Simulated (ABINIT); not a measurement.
# KCaF3 (Pm-3m): a self-consistent loop beyond G0W0, cycle by cycle, part 3 of 3

Wanted: G0W0 and self-consistent gaps of KCaF3 (Pm-3m), with the cost of the cycles.

ABINIT 10.8.3; PBEsol and many-body steps on it, plane waves. Known limits of the many-body steps: not at the basis limit; coarse k mesh.

So far. Step 10 (evGW, cycle 1): Against G0W0 in ABINIT (2×2×2 mesh, 79 bands, screening to 106.1 eV, Godby-Needs plasmon pole), the gap moves by +1.379 eV. Step 13 (evGW, cycle 2): Against the cycle before, the gap moves by +0.098 eV.

### Step 15. Screening, 2×2×2 mesh, 79 bands, screening to 106.1 eV

This step: RPA screening on PBEsol from quasiparticle energies, plane waves, norm-conserving pseudopotentials.

File run.abi:

```
acell 3*1.0 Angstrom
rprim 
  4.481726000000 0.000000000000 0.000000000000
  0.000000000000 4.481726000000 0.000000000000
  0.000000000000 0.000000000000 4.481726000000
ntypat 3
znucl 19 20 9
natom 5
typat 1 2 3 3 3
xred 
  0.500000000000 0.500000000000 0.500000000000
  0.000000000000 0.000000000000 0.000000000000
  0.000000000000 0.500000000000 0.000000000000
  0.000000000000 0.000000000000 0.500000000000
  0.500000000000 0.000000000000 0.000000000000
pp_dirpath "pseudos"
pseudos "K.upf, Ca.upf, F.upf"
ecut 36
ngkpt 2 2 2
nshiftk 1
shiftk 0 0 0
kptopt 1
chksymbreak 0
istwfk *1
occopt 1
irdwfk 1
optdriver 3
nband 79
ecuteps 3.9
inclvkb 2
awtr 1
symchi 1
irdqps 1
gwcalctyp 10
nqptdm 3
qptdm 
  0.5000000000 0.0000000000 0.0000000000
  0.5000000000 0.5000000000 0.0000000000
  0.5000000000 0.5000000000 0.5000000000
indata_prefix "in"
outdata_prefix "out"
tmpdata_prefix "tmp"
```

File mrgscr.stdin:

```
2
merged
q0_SCR
out_SCR
1
```

Launch:

```bash
$ OMP_NUM_THREADS=1 mpirun -n 4 abinit run.abi > log; mrgscr < mrgscr.stdin
```

Numbers of over 12 decimals in the logs are rounded to 6 here.

Output:

```text
.Version 10.8.3 of ABINIT. v10.8.2 released Aug 2026.

 Symmetries : space group Pm -3 m (#221); Bravais cP (primitive cubic)
[... echo of the input left out ...]
== DATASET  1 ==================================================================
-   mpi_nproc: 4, omp_nthreads: 1 (-1 if OMP is not activated)

--- !DatasetInfo
iteration_state: {dtset: 1, }
dimensions: {natom: 5, nkpt: 4, mband: 79, nsppol: 1, nspinor: 1, nspden: 1, mpw: 6302, }
cutoff_energies: {ecut:  36.0, pawecutdg:  -1.0, }
[...]
q-point number  1        q = ( 0.500000, 0.000000, 0.000000) [r.l.u.]
--------------------------------------------------------------------------------
[... chi0 elements left out ...]
  Average fulfillment of the sum rule on Im[epsilon] for q-point    2 :     50.86  [%]

--------------------------------------------------------------------------------
  q-point number  2        q = ( 0.500000, 0.500000, 0.000000) [r.l.u.]
--------------------------------------------------------------------------------
[... chi0 elements left out ...]
  Average fulfillment of the sum rule on Im[epsilon] for q-point    3 :     48.35  [%]

 [... 1 further q-points ...]
```

Wall time 15 s (4 MPI ranks of Intel Xeon Platinum 8259CL at 2.50GHz (Skylake/Cascade Lake), shared host); peak memory 0.7 GiB.

Numbers from this step:

```yaml
plasma_frequency: 24.75 eV
plane_waves_in_the_screening_matrix: 251
```

This screening reads the quasiparticle levels of the cycle before.

### Step 16. evGW, cycle 3

This step: evGW on PBEsol, plane waves, norm-conserving pseudopotentials.

run.abi: that of step 15 with these lines changed.

```diff
@@ -26,12 +26,10 @@
 irdwfk 1
-optdriver 3
+optdriver 4
 nband 79
-ecuteps 3.9
-inclvkb 2
-awtr 1
-symchi 1
-irdqps 1
 gwcalctyp 10
-nqptdm 3
-qptdm 
+ecutsigx 36
+symsigma 1
+nkptgw 4
+kptgw 
+  0.0000000000 0.0000000000 0.0000000000
   0.5000000000 0.0000000000 0.0000000000
@@ -39,2 +37,11 @@
   0.5000000000 0.5000000000 0.5000000000
+bdgw 
+  12 26
+  12 26
+  12 26
+  12 26
+ecuteps 3.9
+irdscr 1
+ppmodel 1
+irdqps 1
 indata_prefix "in"
```

Launch:

```bash
$ OMP_NUM_THREADS=1 mpirun -n 4 abinit run.abi > log
```

Output:

```text
.Version 10.8.3 of ABINIT. v10.8.2 released Aug 2026.

 Symmetries : space group Pm -3 m (#221); Bravais cP (primitive cubic)
[... echo of the input left out ...]
== DATASET  1 ==================================================================
-   mpi_nproc: 4, omp_nthreads: 1 (-1 if OMP is not activated)

--- !DatasetInfo
iteration_state: {dtset: 1, }
dimensions: {natom: 5, nkpt: 4, mband: 79, nsppol: 1, nspinor: 1, nspden: 1, mpw: 6302, }
cutoff_energies: {ecut:  36.0, pawecutdg:  -1.0, }
[...]
.  kptgw no:  2; Maximum DeltaE = (  -0.006  -0.000) for band index:  5
.  kptgw no:  3; Maximum DeltaE = (  -0.007  -0.000) for band index:  1
.  kptgw no:  4; Maximum DeltaE = (  -0.006  -0.000) for band index:  5

== END DATASET(S) ==============================================================
================================================================================

 -outvars: echo values of variables after computation  --------
           etotal      0.0000000000E+00
            nband          79
             nkpt           4
          spgroup         221
 [... the other variables as echoed above ...]

 Calculation completed.
```

It took 47 s on 4 MPI ranks; peak memory 1.1 GiB.

Numbers from this step:

| Quantity | Value |
| --- | --- |
| quasiparticle gap on the mesh | 11.02 eV |
| gap of the density functional on the mesh | 6.057 eV |
| k of the valence top | 0.5, 0.5, 0.5 |
| k of the conduction bottom | 0, 0, 0 |
| least direct quasiparticle gap on the computed points | 11.22 eV |

Against the cycle before, the gap moves by +0.012 eV.

### Step 17. Screening, 2×2×2 mesh, 79 bands, screening to 106.1 eV

This step: RPA screening on PBEsol, plane waves, norm-conserving pseudopotentials.

run.abi: that of step 16 with these lines changed.

```diff
@@ -26,22 +26,13 @@
 irdwfk 1
-optdriver 4
+optdriver 3
 nband 79
+ecuteps 3.9
+inclvkb 2
+awtr 1
+symchi 1
 gwcalctyp 10
-ecutsigx 36
-symsigma 1
-nkptgw 4
-kptgw 
-  0.0000000000 0.0000000000 0.0000000000
-  0.5000000000 0.0000000000 0.0000000000
-  0.5000000000 0.5000000000 0.0000000000
-  0.5000000000 0.5000000000 0.5000000000
-bdgw 
-  12 26
-  12 26
-  12 26
-  12 26
-ecuteps 3.9
-irdscr 1
-ppmodel 1
-irdqps 1
+mbpt_sciss 5.679 eV
+nqptdm 1
+qptdm 
+  0 0 0
 indata_prefix "in"
```

Output:

```text
.Version 10.8.3 of ABINIT. v10.8.2 released Aug 2026.

 Symmetries : space group Pm -3 m (#221); Bravais cP (primitive cubic)
[... echo of the input left out ...]
== DATASET  1 ==================================================================
-   mpi_nproc: 4, omp_nthreads: 1 (-1 if OMP is not activated)

--- !DatasetInfo
iteration_state: {dtset: 1, }
dimensions: {natom: 5, nkpt: 4, mband: 79, nsppol: 1, nspinor: 1, nspden: 1, mpw: 6302, }
cutoff_energies: {ecut:  36.0, pawecutdg:  -1.0, }
[...]
[... chi0 elements left out ...]
 For q-point:  0.000010 0.000020 0.000030
  dielectric constant =   1.7161
  dielectric constant without local fields =   1.8204

  Average fulfillment of the sum rule on Im[epsilon] for q-point    1 :     46.74  [%]
[... wings left out ...]
== END DATASET(S) ==============================================================
================================================================================

 -outvars: echo values of variables after computation  --------
           etotal      0.0000000000E+00
            nband          79
             nkpt           4
          spgroup         221
 [... the other variables as echoed above ...]

 Calculation completed.
```

Wall time 16 s (4 MPI ranks); peak memory 0.85 GiB; 65 s of CPU time.

Numbers from this step:

- ε∞ with local fields, on this mesh, along the program's q direction: 1.716
- the same without local fields: 1.820
- plasma frequency: 24.75 eV
- plane waves in the screening matrix: 251

This screening uses the functional's bands under a rigid shift, the mean opening of the cycle before.

### Step 18. Screening, 2×2×2 mesh, 79 bands, screening to 106.1 eV

This step: RPA screening on PBEsol from quasiparticle energies, plane waves, norm-conserving pseudopotentials.

run.abi: that of step 17 with these lines changed.

```diff
@@ -32,7 +32,9 @@
 symchi 1
+irdqps 1
 gwcalctyp 10
-mbpt_sciss 5.679 eV
-nqptdm 1
+nqptdm 3
 qptdm 
-  0 0 0
+  0.5000000000 0.0000000000 0.0000000000
+  0.5000000000 0.5000000000 0.0000000000
+  0.5000000000 0.5000000000 0.5000000000
 indata_prefix "in"
```

mrgscr.stdin is that of step 15.

Launch:

```bash
$ OMP_NUM_THREADS=1 mpirun -n 4 abinit run.abi > log; mrgscr < mrgscr.stdin
```

Output:

```text
.Version 10.8.3 of ABINIT. v10.8.2 released Aug 2026.

 Symmetries : space group Pm -3 m (#221); Bravais cP (primitive cubic)
[... echo of the input left out ...]
== DATASET  1 ==================================================================
-   mpi_nproc: 4, omp_nthreads: 1 (-1 if OMP is not activated)

--- !DatasetInfo
iteration_state: {dtset: 1, }
dimensions: {natom: 5, nkpt: 4, mband: 79, nsppol: 1, nspinor: 1, nspden: 1, mpw: 6302, }
cutoff_energies: {ecut:  36.0, pawecutdg:  -1.0, }
[...]
q-point number  1        q = ( 0.500000, 0.000000, 0.000000) [r.l.u.]
--------------------------------------------------------------------------------
[... chi0 elements left out ...]
  Average fulfillment of the sum rule on Im[epsilon] for q-point    2 :     50.87  [%]

--------------------------------------------------------------------------------
  q-point number  2        q = ( 0.500000, 0.500000, 0.000000) [r.l.u.]
--------------------------------------------------------------------------------
[... chi0 elements left out ...]
  Average fulfillment of the sum rule on Im[epsilon] for q-point    3 :     48.36  [%]

 [... 1 further q-points ...]
```

It took 15 s on 4 MPI ranks; peak memory 0.7 GiB.

This step gave:

| Quantity | Value |
| --- | --- |
| plasma frequency | 24.75 eV |
| plane waves in the screening matrix | 251 |

This screening reads the quasiparticle levels of the cycle before.

### Step 19. evGW, cycle 4

This step: evGW on PBEsol, plane waves, norm-conserving pseudopotentials.

run.abi: that of step 18 with these lines changed.

```diff
@@ -26,12 +26,10 @@
 irdwfk 1
-optdriver 3
+optdriver 4
 nband 79
-ecuteps 3.9
-inclvkb 2
-awtr 1
-symchi 1
-irdqps 1
 gwcalctyp 10
-nqptdm 3
-qptdm 
+ecutsigx 36
+symsigma 1
+nkptgw 4
+kptgw 
+  0.0000000000 0.0000000000 0.0000000000
   0.5000000000 0.0000000000 0.0000000000
@@ -39,2 +37,11 @@
   0.5000000000 0.5000000000 0.5000000000
+bdgw 
+  12 26
+  12 26
+  12 26
+  12 26
+ecuteps 3.9
+irdscr 1
+ppmodel 1
+irdqps 1
 indata_prefix "in"
```

Launch:

```bash
$ OMP_NUM_THREADS=1 mpirun -n 4 abinit run.abi > log
```

Output:

```text
.Version 10.8.3 of ABINIT. v10.8.2 released Aug 2026.

 Symmetries : space group Pm -3 m (#221); Bravais cP (primitive cubic)
[... echo of the input left out ...]
== DATASET  1 ==================================================================
-   mpi_nproc: 4, omp_nthreads: 1 (-1 if OMP is not activated)

--- !DatasetInfo
iteration_state: {dtset: 1, }
dimensions: {natom: 5, nkpt: 4, mband: 79, nsppol: 1, nspinor: 1, nspden: 1, mpw: 6302, }
cutoff_energies: {ecut:  36.0, pawecutdg:  -1.0, }
[...]
.  kptgw no:  2; Maximum DeltaE = (  -0.001  -0.000) for band index:  3
.  kptgw no:  3; Maximum DeltaE = (  -0.001   0.000) for band index:  2
.  kptgw no:  4; Maximum DeltaE = (  -0.001   0.000) for band index:  2

== END DATASET(S) ==============================================================
================================================================================

 -outvars: echo values of variables after computation  --------
           etotal      0.0000000000E+00
            nband          79
             nkpt           4
          spgroup         221
 [... the other variables as echoed above ...]

 Calculation completed.
```

It took 46 s on 4 MPI ranks; peak memory 1.1 GiB; 3.1 min of CPU time.

Numbers from this step:

| Property | Result |
| --- | --- |
| quasiparticle gap on the mesh | 11.02 eV |
| gap of the density functional on the mesh | 6.057 eV |
| k of the valence top | 0.5, 0.5, 0.5 |
| k of the conduction bottom | 0, 0, 0 |
| least direct quasiparticle gap on the computed points | 11.22 eV |

Against the cycle before, the gap moves by +0.001 eV.

### Step 20. The runs together

Times are wall times on 4 MPI ranks of Intel Xeon Platinum 8259CL at 2.50GHz (Skylake/Cascade Lake), shared host, good to a factor of about two. A run's time includes the screening step that it read.

```
           run   mesh  bands  screening cutoff (eV)  DFT gap (eV)  gap on the mesh (eV)  direct (eV)  ε∞ used  time
          G0W0  2×2×2     79                  106.1         6.057                 9.529        9.739     2.00  48 s
evGW0, cycle 1  2×2×2     79                  106.1         6.057                10.169       10.380     2.00  95 s
evGW0, cycle 2  2×2×2     79                  106.1         6.057                10.084       10.297     2.00  96 s
evGW0, cycle 3  2×2×2     79                  106.1         6.057                10.081       10.294     2.00  85 s
 evGW, cycle 1  2×2×2     79                  106.1         6.057                10.908       11.110     1.75  80 s
 evGW, cycle 2  2×2×2     79                  106.1         6.057                11.006       11.208     1.72  78 s
 evGW, cycle 3  2×2×2     79                  106.1         6.057                11.018       11.220     1.72  77 s
 evGW, cycle 4  2×2×2     79                  106.1         6.057                11.019       11.221     1.72  77 s
```

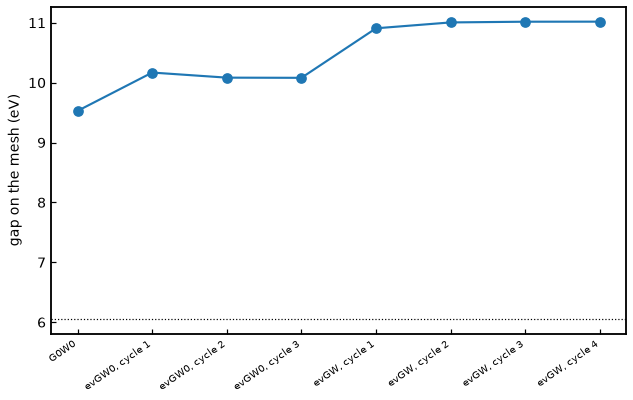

The gap through the cycles; the dotted line is the starting gap.

### Step 21. Summary of results

| Property | Result |
| --- | --- |
| G0W0 | 9.529 eV |
| evGW0, cycle 1 | 10.169 eV |
| evGW0, cycle 2 | 10.084 eV |
| evGW0, cycle 3 | 10.081 eV |
| evGW, cycle 1 | 10.908 eV |
| evGW, cycle 2 | 11.006 eV |
| evGW, cycle 3 | 11.018 eV |
| evGW, cycle 4 | 11.019 eV |
| known limits | not at the basis limit; coarse k mesh |

What this shows: Only the bands that the input lists are updated; the others, empty or deep, keep the functional's energies or take a rigid shift. The evGW loop starts from the last levels of evGW0, so its cycles and time come on top of those. evGW0 ends at 10.08 eV, +0.55 eV from G0W0, after 3 cycles that took 3.1 min beside the first screening; the last moved the gap by 0.003 eV. evGW ends at 11.02 eV, +1.49 eV from G0W0, after 4 cycles that took 5.2 min beside the first screening; the last moved the gap by 0.001 eV. The first cycle of evGW0 takes the full correction, without the factor Z, so it overshoots the one-shot value. Bands and cutoff are finite, so the gap is not at the basis limit. The miss can reach some tenths of an eV and take either sign; the mesh is an error of its own. The 2×2×2 mesh is coarse for this cell, which bears on the long-range parts of exchange and screening. This is the ideal cubic cell; many perovskites, halides above all, are cubic only on average, and local tilts or off-centring can widen the gap. In the updated screening the q = 0 part is built from Kohn-Sham bands under a rigid shift, the other q from the quasiparticle levels.

[Paths, hosts, dates, memory and timing lines, banners, echoed tables and standing remarks are left out of the program output.]

[Logs are printed without paths, hosts, clocks, repeated set-up lines and the standing remarks that a program may print on its own settings, such as how far it seeks lower states.]

[Runs of the session that timed out or met a known fault of the program may be left out.]

[Hosts, paths, dates, database ids (printed as entryN), source tags and the programs' standing remarks are cut or masked in the printed files.]

[G0W0 gaps are taken among the corrected bands and points alone; a level outside them can change the order at an edge.]

[Where the unnamed code stands beside ABINIT at settings called matched, ABINIT's density can come from a denser mesh and the files from another edition; pairs whose starting gaps differed by over 0.03 eV were left out, so agreement reads better than it is.]
